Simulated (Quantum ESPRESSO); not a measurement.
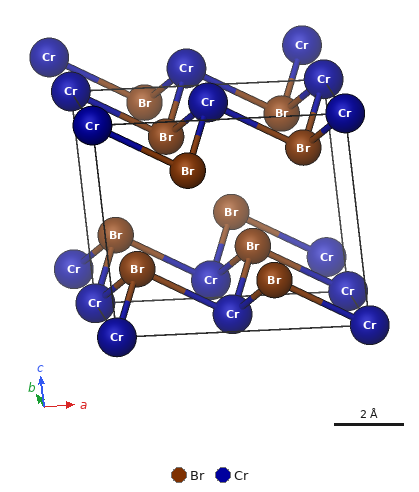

The input geometry (ball-and-stick view of the cell 2 times as large as that of the calculation, set on its symmetry axes, repeated 1 × 2 × 1, seen at an oblique angle). Near neighbours in the crystal (not all of them lie inside the picture): Br has 3 Cr at 2.55 to 3.20 Å; Cr has 6 Br at 2.55 to 3.20 Å.

## Run report: CrBr₂, band-structure run (part 1 of 2)

CrBr₂ (C2/m, 3 atoms in the cell), computed with Kohn-Sham DFT of a periodic cell, r2SCAN, SG15 PBE 1.2, spin-polarised (Quantum ESPRESSO 7.5).

The structure derives from a Materials Project entry.

### The input
```
&CONTROL
  calculation = 'scf'
  prefix = 'pwscf'
  outdir = './tmp'
  pseudo_dir = './pseudo'
  tprnfor = .true.
  disk_io = 'low'
/
&SYSTEM
  ibrav = 0
  celldm(1) = 8
  nat = 3
  ntyp = 2
  ecutwfc = 70
  nbnd = 24
  input_dft = 'r2scan'
  occupations = 'smearing'
  smearing = 'fd'
  degauss = 0.00367493
  nspin = 2
  starting_magnetization(1) = 0
  starting_magnetization(2) = 0.2143
  nosym = .true.
/
&ELECTRONS
  conv_thr = 1d-08
  electron_maxstep = 120
  mixing_beta = 0.3
/
ATOMIC_SPECIES
Br    79.9040 Br_ONCV_PBE-1.2.upf
Cr    51.9961 Cr_ONCV_PBE-1.2.upf
CELL_PARAMETERS alat
  0.8845498546720  -0.4325240586408   0.0000000000000
  0.8845498546720   0.4325240586408   0.0000000000000
 -0.1716927205632   0.0000000000000   1.5273583845774
ATOMIC_POSITIONS crystal
Br     0.3542260000    0.3542260000    0.7667720000
Br     0.6457740000    0.6457740000    0.2332280000
Cr     0.0000000000    0.0000000000    0.0000000000
K_POINTS automatic
4 4 2 0 0 0
```

### File bands.in
```
&CONTROL
  calculation = 'bands'
  prefix = 'pwscf'
  outdir = './tmp'
  pseudo_dir = './pseudo'
  disk_io = 'low'
  verbosity = 'high'
/
&SYSTEM
  ibrav = 0
  celldm(1) = 8
  nat = 3
  ntyp = 2
  ecutwfc = 70
  nbnd = 24
  input_dft = 'r2scan'
  occupations = 'smearing'
  smearing = 'fd'
  degauss = 0.00367493
  nspin = 2
  starting_magnetization(1) = 0
  starting_magnetization(2) = 0.2143
  nosym = .true.
/
&ELECTRONS
  conv_thr = 1d-08
  electron_maxstep = 120
  mixing_beta = 0.3
  diago_full_acc = .true.
  startingwfc = 'random'
/
ATOMIC_SPECIES
Br    79.9040 Br_ONCV_PBE-1.2.upf
Cr    51.9961 Cr_ONCV_PBE-1.2.upf
CELL_PARAMETERS alat
  0.8845498546720  -0.4325240586408   0.0000000000000
  0.8845498546720   0.4325240586408   0.0000000000000
 -0.1716927205632   0.0000000000000   1.5273583845774
ATOMIC_POSITIONS crystal
Br     0.3542260000    0.3542260000    0.7667720000
Br     0.6457740000    0.6457740000    0.2332280000
Cr     0.0000000000    0.0000000000    0.0000000000
K_POINTS crystal
60
 0.0000000000  0.0000000000  0.0000000000 1
 0.0714285714  0.0714285714 -0.1428571429 1
 0.1428571429  0.1428571429 -0.2857142857 1
 0.2142857143  0.2142857143 -0.4285714286 1
 0.2857142857  0.2857142857 -0.5714285714 1
 0.3571428571  0.3571428571 -0.7142857143 1
 0.4285714286  0.4285714286 -0.8571428571 1
 0.5000000000  0.5000000000 -1.0000000000 1
 0.4186448738  0.4186448738 -1.1185251898 1
 0.3372897475  0.3372897475 -1.2370503796 1
 0.2559346213  0.2559346213 -1.3555755693 1
 0.3047476970  0.3047476970 -1.1844604555 1
 0.3535607728  0.3535607728 -1.0133453416 1
 0.4023738485  0.4023738485 -0.8422302277 1
 0.4511869243  0.4511869243 -0.6711151139 1
 0.5000000000  0.5000000000 -0.5000000000 1
 0.5493132537  0.4506867463 -0.5000000000 1
 0.5986265074  0.4013734926 -0.5000000000 1
 0.6479397611  0.3520602389 -0.5000000000 1
 0.6972530148  0.3027469852 -0.5000000000 1
 0.3027469852 -0.3027469852  0.5000000000 1
 0.2522891543 -0.2522891543  0.5000000000 1
 0.2018313234 -0.2018313234  0.5000000000 1
 0.1513734926 -0.1513734926  0.5000000000 1
 0.1009156617 -0.1009156617  0.5000000000 1
 0.0504578309 -0.0504578309  0.5000000000 1
 0.0000000000  0.0000000000  0.5000000000 1
 0.0930081723  0.0930081723  0.4819469462 1
 0.1860163447  0.1860163447  0.4638938923 1
 0.2790245170  0.2790245170  0.4458408385 1
 0.3720326894  0.3720326894  0.4277877847 1
 0.4650408617  0.4650408617  0.4097347308 1
 0.5580490341  0.5580490341  0.3916816770 1
 0.6510572064  0.6510572064  0.3736286232 1
 0.7440653787  0.7440653787  0.3555755693 1
 0.5000000000  0.5000000000 -1.0000000000 1
 0.5624212278  0.4375787722 -1.0000000000 1
 0.6248424556  0.3751575444 -1.0000000000 1
 0.3751575444 -0.3751575444  0.0000000000 1
 0.3282628513 -0.3282628513  0.0000000000 1
 0.2813681583 -0.2813681583  0.0000000000 1
 0.2344734652 -0.2344734652  0.0000000000 1
 0.1875787722 -0.1875787722  0.0000000000 1
 0.1406840791 -0.1406840791  0.0000000000 1
 0.0937893861 -0.0937893861  0.0000000000 1
 0.0468946930 -0.0468946930  0.0000000000 1
 0.0000000000  0.0000000000  0.0000000000 1
 0.0833333333  0.0000000000 -0.0833333333 1
 0.1666666667  0.0000000000 -0.1666666667 1
 0.2500000000  0.0000000000 -0.2500000000 1
 0.3333333333  0.0000000000 -0.3333333333 1
 0.4166666667  0.0000000000 -0.4166666667 1
 0.5000000000  0.0000000000 -0.5000000000 1
 0.5000000000  0.0000000000  0.0000000000 1
 0.4166666667  0.0000000000  0.0000000000 1
 0.3333333333  0.0000000000  0.0000000000 1
 0.2500000000  0.0000000000  0.0000000000 1
 0.1666666667  0.0000000000  0.0000000000 1
 0.0833333333  0.0000000000  0.0000000000 1
 0.0000000000  0.0000000000  0.0000000000 1
```

Run on 2 threads of Intel Xeon @ 2.50GHz (Skylake/Cascade Lake), 32 GiB of memory available, shared host.

Run as:
```bash
OMP_NUM_THREADS=1 mpirun -n 2 pw.x -nk 2 -in pw.in > pw.out
OMP_NUM_THREADS=1 mpirun -n 2 pw.x -nk 2 -in bands.in > bands.out
```

### Log
```
This program is part of the open-source Quantum ESPRESSO suite
     for quantum simulation of materials; please cite
         "P. Giannozzi et al., J. Phys.:Condens. Matter 21 395502 (2009);
         "P. Giannozzi et al., J. Phys.:Condens. Matter 29 465901 (2017);
         "P. Giannozzi et al., J. Chem. Phys. 152 154105 (2020);
          URL
     in publications or presentations arising from this work. More details at

     IMPORTANT: XC functional enforced from input :
     Exchange-correlation= R2SCAN
                           (   0   0   0   0   0 497 498)
     Any further DFT definition will be discarded
     Please, verify this is what you really want

     K-points division:     npool     =       2
     Subspace diagonalization in iterative solution of the eigenvalue problem:
     a serial algorithm will be used

     G-vector sticks info
     --------------------
     sticks:   dense  smooth     PW     G-vecs:    dense   smooth      PW
     Sum        1087    1087    327                47327    47327    7617

     Using Slab Decomposition

     bravais-lattice index     =            0
     lattice parameter (alat)  =       8.0000  a.u.
     unit-cell volume          =     598.3751 (a.u.)^3
     number of atoms/cell      =            3
     number of atomic types    =            2
     number of electrons       =        28.00
     number of Kohn-Sham states=           24
     kinetic-energy cutoff     =      70.0000  Ry
     charge density cutoff     =     280.0000  Ry
     scf convergence threshold =      1.0E-08
     mixing beta               =       0.3000
     number of iterations used =            8  plain     mixing
     Exchange-correlation= R2SCAN
                           (   0   0   0   0   0 497 498)

     celldm(1)=   8.000000  celldm(2)=   0.000000  celldm(3)=   0.000000
     celldm(4)=   0.000000  celldm(5)=   0.000000  celldm(6)=   0.000000

     crystal axes: (cart. coord. in units of alat)
               a(1) = (   0.884550  -0.432524   0.000000 )
               a(2) = (   0.884550   0.432524   0.000000 )
               a(3) = (  -0.171693   0.000000   1.527358 )

     reciprocal axes: (cart. coord. in units 2 pi/alat)
               b(1) = (  0.565259 -1.156005  0.063542 )
               b(2) = (  0.565259  1.156005  0.063542 )
               b(3) = ( -0.000000  0.000000  0.654725 )

     PseudoPot. # 1 for Br read from file:
     Br_ONCV_PBE-1.2.upf
     Pseudo is Norm-conserving, Zval =  7.0
     Generated using ONCVPSP code by D. R. Hamann
     Using radial grid of  602 points,  6 beta functions with:
                l(1) =   0
                l(2) =   0
                l(3) =   1
                l(4) =   1
                l(5) =   2
                l(6) =   2

     PseudoPot. # 2 for Cr read from file:
     Cr_ONCV_PBE-1.2.upf
     Pseudo is Norm-conserving, Zval = 14.0
     Generated using ONCVPSP code by D. R. Hamann
     Using radial grid of  602 points,  6 beta functions with:
                l(1) =   0
                l(2) =   0
                l(3) =   1
                l(4) =   1
                l(5) =   2
                l(6) =   2

     atomic species   valence    mass     pseudopotential
     Br                7.00    79.90400     Br( 1.00)
     Cr               14.00    51.99610     Cr( 1.00)

     Starting magnetic structure
     atomic species   magnetization
     Br              0.000
     Cr              0.214

     No symmetry found

   Cartesian axes

     site n.     atom                  positions (alat units)
         1        Br     tau(   1) = (   0.4950119  -0.0000000   1.1711356  )
         2        Br     tau(   2) = (   1.1023950  -0.0000000   0.3562227  )
         3        Cr     tau(   3) = (   0.0000000   0.0000000   0.0000000  )

     number of k points=    20  Fermi-Dirac smearing, width (Ry)=  0.0037
                       cart. coord. in units 2pi/alat
        k(    1) = (   0.0000000   0.0000000   0.0000000), wk =   0.0312500
        k(    2) = (   0.0000000   0.0000000  -0.3273626), wk =   0.0312500
        k(    3) = (   0.1413148   0.2890013   0.0158854), wk =   0.0625000
        k(    4) = (   0.1413148   0.2890013  -0.3114772), wk =   0.0625000
        k(    5) = (  -0.2826296  -0.5780025  -0.0317708), wk =   0.0312500
        k(    6) = (  -0.2826296  -0.5780025  -0.3591334), wk =   0.0312500
        k(    7) = (   0.1413148  -0.2890013   0.0158854), wk =   0.0625000
        k(    8) = (   0.1413148  -0.2890013  -0.3114772), wk =   0.0625000
        k(    9) = (   0.2826296   0.0000000   0.0317708), wk =   0.0625000
        k(   10) = (   0.2826296   0.0000000  -0.2955918), wk =   0.0625000
        k(   11) = (  -0.1413148  -0.8670038  -0.0158854), wk =   0.0625000
        k(   12) = (  -0.1413148  -0.8670038  -0.3432480), wk =   0.0625000
        k(   13) = (   0.0000000  -0.5780025   0.0000000), wk =   0.0625000
        k(   14) = (   0.0000000  -0.5780025  -0.3273626), wk =   0.0625000
        k(   15) = (  -0.2826296   0.5780025  -0.0317708), wk =   0.0312500
        k(   16) = (  -0.2826296   0.5780025  -0.3591334), wk =   0.0312500
        k(   17) = (  -0.1413148   0.8670038  -0.0158854), wk =   0.0625000
        k(   18) = (  -0.1413148   0.8670038  -0.3432480), wk =   0.0625000
        k(   19) = (  -0.5652593   0.0000000  -0.0635417), wk =   0.0312500
        k(   20) = (  -0.5652593   0.0000000  -0.3909043), wk =   0.0312500

     Dense  grid:    47327 G-vectors     FFT dimensions: (  45,  45,  72)

     WARNING: libxc functional with ID  497 depends
      on external parameters: check the user_guide of
      QE if you need to modify them or to check their
      default values.

     WARNING: libxc functional with ID  498 depends
      on external parameters: check the user_guide of
      QE if you need to modify them or to check their
      default values.
     Generating pointlists ...
     new r_m :   0.2480 (alat units)  1.9839 (a.u.) for type    1
     new r_m :   0.2480 (alat units)  1.9839 (a.u.) for type    2

     Initial potential from superposition of free atoms

     starting charge      27.9127, renormalised to      28.0000
     Starting wfcs are random

     Self-consistent Calculation

     iteration #  1     ecut=    70.00 Ry     beta= 0.30
     Davidson diagonalization with overlap
     ethr =  1.00E-02,  avg # of iterations = 12.6

     total energy              =    -221.60502211 Ry
     estimated scf accuracy    <       5.60449528 Ry

     total magnetization       =     4.00 Bohr mag/cell
     absolute magnetization    =     4.20 Bohr mag/cell

     iteration #  2     ecut=    70.00 Ry     beta= 0.30
     Davidson diagonalization with overlap
     ethr =  1.00E-02,  avg # of iterations =  1.0

     total energy              =    -221.77505336 Ry
     estimated scf accuracy    <       2.78020582 Ry

     total magnetization       =     4.00 Bohr mag/cell
     absolute magnetization    =     4.20 Bohr mag/cell

     iteration #  3     ecut=    70.00 Ry     beta= 0.30
     Davidson diagonalization with overlap
     ethr =  9.93E-03,  avg # of iterations =  1.0

     total energy              =    -221.79724519 Ry
     estimated scf accuracy    <       0.00889781 Ry

     total magnetization       =     4.00 Bohr mag/cell
     absolute magnetization    =     4.27 Bohr mag/cell

     iteration #  4     ecut=    70.00 Ry     beta= 0.30
     Davidson diagonalization with overlap
     ethr =  3.18E-05,  avg # of iterations =  7.6

     total energy              =    -221.80495704 Ry
     estimated scf accuracy    <       0.00582561 Ry

     total magnetization       =     4.00 Bohr mag/cell
     absolute magnetization    =     4.29 Bohr mag/cell

     iteration #  5     ecut=    70.00 Ry     beta= 0.30
     Davidson diagonalization with overlap
     ethr =  2.08E-05,  avg # of iterations =  1.1

     total energy              =    -221.80538926 Ry
     estimated scf accuracy    <       0.00531217 Ry

     total magnetization       =     4.00 Bohr mag/cell
     absolute magnetization    =     4.29 Bohr mag/cell

     iteration #  6     ecut=    70.00 Ry     beta= 0.30
     Davidson diagonalization with overlap
     ethr =  1.90E-05,  avg # of iterations =  1.0

     total energy              =    -221.80578506 Ry
     estimated scf accuracy    <       0.00174584 Ry

     total magnetization       =     4.00 Bohr mag/cell
     absolute magnetization    =     4.29 Bohr mag/cell

     iteration #  7     ecut=    70.00 Ry     beta= 0.30
     Davidson diagonalization with overlap
     ethr =  6.24E-06,  avg # of iterations =  2.3

     total energy              =    -221.80589367 Ry
     estimated scf accuracy    <       0.00016249 Ry

     total magnetization       =     4.00 Bohr mag/cell
     absolute magnetization    =     4.29 Bohr mag/cell

     iteration #  8     ecut=    70.00 Ry     beta= 0.30
     Davidson diagonalization with overlap
     ethr =  5.80E-07,  avg # of iterations =  4.8

     total energy              =    -221.80594240 Ry
     estimated scf accuracy    <       0.00002185 Ry

     total magnetization       =     4.00 Bohr mag/cell
     absolute magnetization    =     4.29 Bohr mag/cell

     iteration #  9     ecut=    70.00 Ry     beta= 0.30
     Davidson diagonalization with overlap
     ethr =  7.80E-08,  avg # of iterations =  3.0

     total energy              =    -221.80594991 Ry
     estimated scf accuracy    <       0.00001257 Ry

     total magnetization       =     4.00 Bohr mag/cell
     absolute magnetization    =     4.29 Bohr mag/cell

     iteration # 10     ecut=    70.00 Ry     beta= 0.30
     Davidson diagonalization with overlap
     ethr =  4.49E-08,  avg # of iterations =  1.9

     total energy              =    -221.80595124 Ry
     estimated scf accuracy    <       0.00000198 Ry

     total magnetization       =     4.00 Bohr mag/cell
     absolute magnetization    =     4.29 Bohr mag/cell

     iteration # 11     ecut=    70.00 Ry     beta= 0.30
     Davidson diagonalization with overlap
     ethr =  7.06E-09,  avg # of iterations =  3.8

     total energy              =    -221.80595180 Ry
     estimated scf accuracy    <       0.00000067 Ry

     total magnetization       =     4.00 Bohr mag/cell
     absolute magnetization    =     4.29 Bohr mag/cell

     iteration # 12     ecut=    70.00 Ry     beta= 0.30
     Davidson diagonalization with overlap
     ethr =  2.39E-09,  avg # of iterations =  3.0

     total energy              =    -221.80595189 Ry
     estimated scf accuracy    <       0.00000019 Ry

     total magnetization       =     4.00 Bohr mag/cell
     absolute magnetization    =     4.29 Bohr mag/cell

     iteration # 13     ecut=    70.00 Ry     beta= 0.30
     Davidson diagonalization with overlap
     ethr =  6.64E-10,  avg # of iterations =  2.6

     total energy              =    -221.80595192 Ry
     estimated scf accuracy    <       0.00000003 Ry

     total magnetization       =     4.00 Bohr mag/cell
     absolute magnetization    =     4.29 Bohr mag/cell

     iteration # 14     ecut=    70.00 Ry     beta= 0.30
     Davidson diagonalization with overlap
     ethr =  1.22E-10,  avg # of iterations =  3.0
```

The r2SCAN band structure behind this (3 atoms in its input) took 23 min on 2 MPI ranks of Intel Xeon Platinum 8259CL (Skylake/Cascade Lake). The machine was shared with other jobs.
